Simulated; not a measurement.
# How the atoms sit in MnSe

MnSe in the trigonal space group R3̄m; a = 3.750 Å and c = 9.143 Å. This is the relaxed structure, by PBEsol.

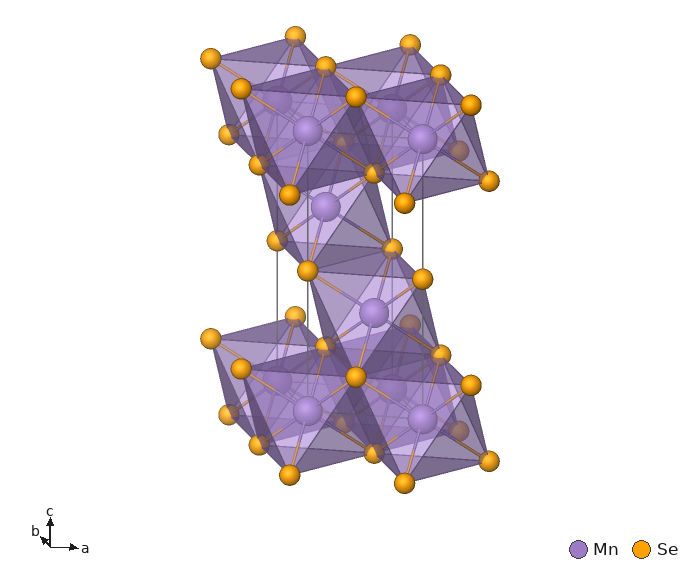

The Mn atoms sit inside the shaded polyhedra. The frame is the conventional cell. Atoms beyond the cell are drawn where they complete the neighbours of those inside.

Around each Mn lie six Se, at the corners of a regular octahedron, 2.65 Å away. The MnSe₆ octahedra share edges and corners with one another. Each Se is bound to six Mn. Taken together, the bonds run through the whole crystal in three dimensions.

With 3 formula units in a cell of 111.4 Å³ the density is 5.99 g/cm³.

Cost of the run (cell relaxation, PBEsol, spin-polarised, MnSe, 4 atoms, k-mesh 12×12×12, cutoff 420 eV): 45 s of wall time on 4 threads of Intel Xeon Platinum 8488C (Sapphire Rapids), shared host.
